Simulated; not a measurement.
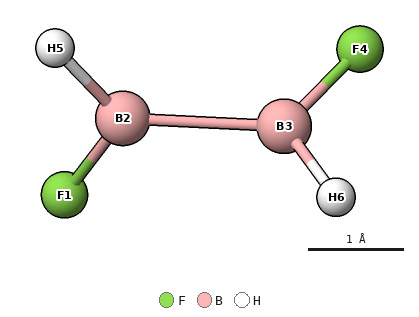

Fig. 1: The input geometry (ball-and-stick view, seen on its broad side; atoms are numbered from 1 in the order of the input). Bond lengths as drawn: B–B 1.71 Å, B–F 1.33 Å and B–H 1.21 Å.

**Molecular dynamics, with input and output: B₂H₂F₂ (part 1 of 2)**

System: B₂H₂F₂.
Method: RKS PBE-d4/6-31G*.

The geometry comes from this level: PBE0-D4/def2-TZVP. Figures and captions count atoms from 1; the log counts them from 0 in places.

Input
```yaml
crystal:
  periodic: [false, false, false]
  atoms:
    - {symbol: F, position_ang: [-0.955023, 0.783346, -1.439964]}
    - {symbol: B, position_ang: [-0.181318, 0.745228, -0.364026]}
    - {symbol: B, position_ang: [0.185410, -0.748878, 0.388530]}
    - {symbol: F, position_ang: [1.301657, -1.397157, 0.086142]}
    - {symbol: H, position_ang: [0.196236, 1.812925, 0.048714]}
    - {symbol: H, position_ang: [-0.504962, -1.259363, 1.234504]}
basis:
  gaussian: {orbitals: "6-31G*"}
hamiltonian: {xc: {name: PBE}, dispersion: d4}
md: {timestep: 2 fs, n_steps: 50, ensemble: nvt_langevin, temperature: 1500, initial_velocities: maxwell_boltzmann, friction: 0.01, seed: 662}
```

Launch command:
```bash
dft run in.yaml --threads 2 --pin off --events-out ev --progress --plain --max-ram 4352MiB
```

The program's output
```
Functional definition: PBE
  name "PBE"
  cite "Perdew, Burke & Ernzerhof, Phys. Rev. Lett. 77, 3865 (1996) doi:10.1103/PhysRevLett.77.3865"
  parent pbe
  parameter kappa = 0.804
  parameter beta = 0.06672455060314922
  exchange = pbe_x(kappa = kappa, mu = beta*pi^2/3)
  correlation = pbe_c(beta = beta)
626 factors; their error is unknown
mean field evaluation 1: about -6811.2781 eV, gradient 2.9e1 eV
mean field evaluation 2: about -6809.4899 eV, gradient 4.8e1 eV
mean field evaluation 4: about -6812.7516 eV, gradient 1.0e0 eV
mean field evaluation 8: about -6812.7020 eV, gradient 2.2e-1 eV
mean field evaluation 16: about -6812.7020 eV, gradient 3.6e-6 eV
mean field -6812.70203848 eV, -250.3621820989 hartree, gradient 3.4e-6 eV, S^2 0.000000; 0 other end points of the search recorded, 0 dependent functions left out
the calculation of the forces begins
reference -6812.70205954 eV, -250.3621828726 hartree; 15, 15 occupied and 49, 49 virtual orbitals, 626 factors
md step     0: t =     0.00 fs  T =  1250.0 K  F+E_penalty+E_count = -6812.76693806 eV  E_kin = 0.969450 eV  (26 SCF iters)
these checks for a lower state are left out or cut short: starts, cluster_reference, orbital_swaps, neighbouring_geometries, increment
626 factors; their error is unknown
mean field -6812.40719909 eV, -250.3513469511 hartree, gradient 1.7e-5 eV, S^2 0.000000; 0 other end points of the search recorded, 0 dependent functions left out
the calculation of the forces begins
reference -6812.40722005 eV, -250.3513477215 hartree; 15, 15 occupied and 49, 49 virtual orbitals, 626 factors
md step     1: t =     2.00 fs  T =  1033.6 K  F+E_penalty+E_count = -6812.47270629 eV  E_kin = 0.801585 eV  (27 SCF iters, 5 dispersion substeps)
[... from here on the SCF iterations and repeated set-up lines of each step are left out, up to the last step ...]
md step     2: t =     4.00 fs  T =   810.0 K  F+E_penalty+E_count = -6812.29751592 eV  E_kin = 0.628187 eV  (27 SCF iters, 5 dispersion substeps)
md step     3: t =     6.00 fs  T =   674.2 K  F+E_penalty+E_count = -6812.18376128 eV  E_kin = 0.522862 eV  (28 SCF iters, 5 dispersion substeps)
md step     4: t =     8.00 fs  T =   661.1 K  F+E_penalty+E_count = -6812.06909541 eV  E_kin = 0.512733 eV  (27 SCF iters, 5 dispersion substeps)
md step     5: t =    10.00 fs  T =   555.3 K  F+E_penalty+E_count = -6811.97077327 eV  E_kin = 0.430652 eV  (28 SCF iters, 5 dispersion substeps)
md step     6: t =    12.00 fs  T =   673.3 K  F+E_penalty+E_count = -6812.13355688 eV  E_kin = 0.522218 eV  (28 SCF iters, 5 dispersion substeps)
md step     7: t =    14.00 fs  T =   836.3 K  F+E_penalty+E_count = -6812.25137948 eV  E_kin = 0.648570 eV  (28 SCF iters, 5 dispersion substeps)
md step     8: t =    16.00 fs  T =   859.4 K  F+E_penalty+E_count = -6812.14221231 eV  E_kin = 0.666506 eV  (28 SCF iters, 5 dispersion substeps)
md step     9: t =    18.00 fs  T =   777.8 K  F+E_penalty+E_count = -6812.12262330 eV  E_kin = 0.603206 eV  (28 SCF iters, 5 dispersion substeps)
md step    10: t =    20.00 fs  T =  1117.6 K  F+E_penalty+E_count = -6812.33022737 eV  E_kin = 0.866761 eV  (29 SCF iters, 5 dispersion substeps)
md step    11: t =    22.00 fs  T =  1089.0 K  F+E_penalty+E_count = -6812.33412636 eV  E_kin = 0.844592 eV  (27 SCF iters, 5 dispersion substeps)
md step    12: t =    24.00 fs  T =  1004.0 K  F+E_penalty+E_count = -6812.28163420 eV  E_kin = 0.778650 eV  (27 SCF iters, 5 dispersion substeps)
md step    13: t =    26.00 fs  T =  1077.3 K  F+E_penalty+E_count = -6812.38082155 eV  E_kin = 0.835501 eV  (27 SCF iters, 5 dispersion substeps)
md step    14: t =    28.00 fs  T =   857.7 K  F+E_penalty+E_count = -6812.24887691 eV  E_kin = 0.665236 eV  (27 SCF iters, 5 dispersion substeps)
md step    15: t =    30.00 fs  T =   722.2 K  F+E_penalty+E_count = -6812.04503673 eV  E_kin = 0.560106 eV  (27 SCF iters, 5 dispersion substeps)
md step    16: t =    32.00 fs  T =  1013.4 K  F+E_penalty+E_count = -6812.30427900 eV  E_kin = 0.785923 eV  (28 SCF iters, 5 dispersion substeps)
md step    17: t =    34.00 fs  T =  1210.7 K  F+E_penalty+E_count = -6812.49087615 eV  E_kin = 0.938965 eV  (27 SCF iters, 5 dispersion substeps)
md step    18: t =    36.00 fs  T =  1003.1 K  F+E_penalty+E_count = -6812.31827685 eV  E_kin = 0.777965 eV  (26 SCF iters, 5 dispersion substeps)
md step    19: t =    38.00 fs  T =   993.7 K  F+E_penalty+E_count = -6812.21581018 eV  E_kin = 0.770653 eV  (27 SCF iters, 5 dispersion substeps)
md step    20: t =    40.00 fs  T =   966.8 K  F+E_penalty+E_count = -6812.32758851 eV  E_kin = 0.749776 eV  (27 SCF iters, 5 dispersion substeps)
md step    21: t =    42.00 fs  T =   909.9 K  F+E_penalty+E_count = -6812.10689699 eV  E_kin = 0.705667 eV  (27 SCF iters, 5 dispersion substeps)
md step    22: t =    44.00 fs  T =   690.5 K  F+E_penalty+E_count = -6811.89301482 eV  E_kin = 0.535493 eV  (29 SCF iters, 5 dispersion substeps)
md step    23: t =    46.00 fs  T =  1127.0 K  F+E_penalty+E_count = -6812.23040184 eV  E_kin = 0.874066 eV  (28 SCF iters, 5 dispersion substeps)
md step    24: t =    48.00 fs  T =  1290.7 K  F+E_penalty+E_count = -6812.40463220 eV  E_kin = 1.001051 eV  (27 SCF iters, 5 dispersion substeps)
md step    25: t =    50.00 fs  T =  1090.3 K  F+E_penalty+E_count = -6812.28110755 eV  E_kin = 0.845623 eV  (28 SCF iters, 5 dispersion substeps)
md step    26: t =    52.00 fs  T =  1327.8 K  F+E_penalty+E_count = -6812.49040316 eV  E_kin = 1.029752 eV  (27 SCF iters, 5 dispersion substeps)
md step    27: t =    54.00 fs  T =  1196.3 K  F+E_penalty+E_count = -6812.43930174 eV  E_kin = 0.927769 eV  (28 SCF iters, 5 dispersion substeps)
md step    28: t =    56.00 fs  T =   945.5 K  F+E_penalty+E_count = -6812.07913065 eV  E_kin = 0.733315 eV  (28 SCF iters, 5 dispersion substeps)
md step    29: t =    58.00 fs  T =   831.8 K  F+E_penalty+E_count = -6812.08340994 eV  E_kin = 0.645080 eV  (27 SCF iters, 5 dispersion substeps)
md step    30: t =    60.00 fs  T =  1096.5 K  F+E_penalty+E_count = -6812.23076873 eV  E_kin = 0.850435 eV  (27 SCF iters, 5 dispersion substeps)
md step    31: t =    62.00 fs  T =   881.5 K  F+E_penalty+E_count = -6812.01127000 eV  E_kin = 0.683638 eV  (27 SCF iters, 5 dispersion substeps)
md step    32: t =    64.00 fs  T =  1292.6 K  F+E_penalty+E_count = -6812.28282596 eV  E_kin = 1.002511 eV  (28 SCF iters, 5 dispersion substeps)
md step    33: t =    66.00 fs  T =  1494.5 K  F+E_penalty+E_count = -6812.27128009 eV  E_kin = 1.159038 eV  (28 SCF iters, 7 dispersion substeps)
md step    34: t =    68.00 fs  T =   924.9 K  F+E_penalty+E_count = -6811.89351417 eV  E_kin = 0.717285 eV  (28 SCF iters, 7 dispersion substeps)
md step    35: t =    70.00 fs  T =   887.0 K  F+E_penalty+E_count = -6811.80760524 eV  E_kin = 0.687906 eV  (28 SCF iters, 7 dispersion substeps)
md step    36: t =    72.00 fs  T =  1036.7 K  F+E_penalty+E_count = -6812.04038522 eV  E_kin = 0.804013 eV  (28 SCF iters, 7 dispersion substeps)
md step    37: t =    74.00 fs  T =  1083.8 K  F+E_penalty+E_count = -6812.08429032 eV  E_kin = 0.840588 eV  (26 SCF iters, 7 dispersion substeps)
md step    38: t =    76.00 fs  T =   817.2 K  F+E_penalty+E_count = -6811.86152301 eV  E_kin = 0.633763 eV  (27 SCF iters, 7 dispersion substeps)
md step    39: t =    78.00 fs  T =   958.2 K  F+E_penalty+E_count = -6812.16788391 eV  E_kin = 0.743114 eV  (28 SCF iters, 7 dispersion substeps)
md step    40: t =    80.00 fs  T =   814.3 K  F+E_penalty+E_count = -6812.08095599 eV  E_kin = 0.631559 eV  (28 SCF iters, 7 dispersion substeps)
md step    41: t =    82.00 fs  T =   470.3 K  F+E_penalty+E_count = -6811.81566794 eV  E_kin = 0.364710 eV  (29 SCF iters, 7 dispersion substeps)
md step    42: t =    84.00 fs  T =   809.6 K  F+E_penalty+E_count = -6811.98631932 eV  E_kin = 0.627856 eV  (29 SCF iters, 7 dispersion substeps)
md step    43: t =    86.00 fs  T =   866.8 K  F+E_penalty+E_count = -6812.14410728 eV  E_kin = 0.672256 eV  (28 SCF iters, 7 dispersion substeps)
md step    44: t =    88.00 fs  T =   654.8 K  F+E_penalty+E_count = -6811.96394033 eV  E_kin = 0.507811 eV  (28 SCF iters, 7 dispersion substeps)
md step    45: t =    90.00 fs  T =   806.3 K  F+E_penalty+E_count = -6812.19002064 eV  E_kin = 0.625329 eV  (28 SCF iters, 7 dispersion substeps)
md step    46: t =    92.00 fs  T =   852.5 K  F+E_penalty+E_count = -6812.26949761 eV  E_kin = 0.661189 eV  (28 SCF iters, 7 dispersion substeps)
md step    47: t =    94.00 fs  T =   778.7 K  F+E_penalty+E_count = -6812.07997736 eV  E_kin = 0.603898 eV  (28 SCF iters, 7 dispersion substeps)
md step    48: t =    96.00 fs  T =   946.6 K  F+E_penalty+E_count = -6812.23565093 eV  E_kin = 0.734165 eV  (28 SCF iters, 7 dispersion substeps)
md step    49: t =    98.00 fs  T =  1365.3 K  F+E_penalty+E_count = -6812.37783723 eV  E_kin = 1.058887 eV  (27 SCF iters, 7 dispersion substeps)
these checks for a lower state are left out or cut short: starts, cluster_reference, orbital_swaps, neighbouring_geometries, increment
626 factors; their error is unknown
mean field -6812.25378380 eV, -250.3457090432 hartree, gradient 6.2e-6 eV, S^2 0.000000; 0 other end points of the search recorded, 0 dependent functions left out
the calculation of the forces begins
reference -6812.25380499 eV, -250.3457098219 hartree; 15, 15 occupied and 49, 49 virtual orbitals, 626 factors
626 factors; their error is unknown
mean field evaluation 416: about -6812.2537 eV, gradient 2.3e-1 eV
mean field -6812.25378380 eV, -250.3457090432 hartree, gradient 8.4e-6 eV, S^2 0.000000; 1 other end points of the search recorded, 0 dependent functions left out
the calculation of the forces begins
reference -6812.25380499 eV, -250.3457098219 hartree; 15, 15 occupied and 49, 49 virtual orbitals, 626 factors
md step    50: t =   100.00 fs  T =  1296.2 K  F+E_penalty+E_count = -6812.32166680 eV  E_kin = 1.005259 eV  (25 SCF iters, 7 dispersion substeps)
```

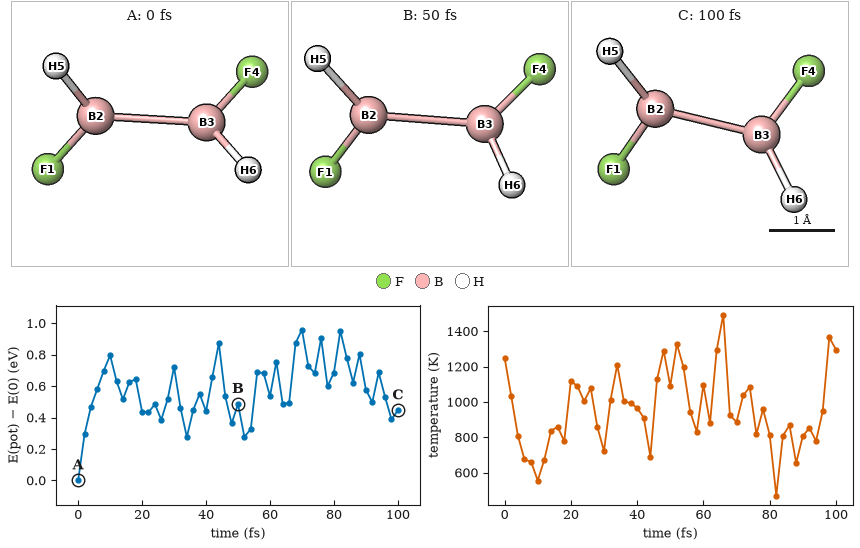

Fig. 2: Frames of the molecular dynamics (ball-and-stick, seen at a tilt) above the curves, on which the letters mark them. The trajectory kept here has 51 frames over 100 fs. The temperature starts at 1250 K, ranges from 470 to 1494 K and averages 982 K over the second half. The potential energy ends 0.445 eV above its first value. After an unweighted best fit of the last frame on the first, the root-mean-square displacement is 0.24 Å.

```
Total energy: -6812.32168800 eV, -250.3482044763 hartree
Atom 0 at    -0.659842     0.383395    -1.873551 Å, force     0.257531     0.735756    -0.665028 eV/Å
Atom 1 at     0.146766     0.434722    -0.800079 Å, force     0.173522     1.546377     0.598996 eV/Å
Atom 2 at    -0.190921    -1.008116     0.028245 Å, force     2.695709     0.186694     0.221184 eV/Å
Atom 3 at     0.887993    -1.846525     0.121944 Å, force    -1.084729    -0.004054     0.100212 eV/Å
Atom 4 at     0.886516     1.545333    -0.547311 Å, force    -1.179709    -1.877140    -0.630739 eV/Å
Atom 5 at    -1.226234    -1.301333     0.480303 Å, force    -0.862324    -0.587633     0.375374 eV/Å
Dipole moment:    -0.061656     0.029581     0.037235 e Å
```

The run behind this (6 atoms in its input) took 28 s on 2 threads of Arm Neoverse V2. The host was shared, so the time is rough. The program was a development build.
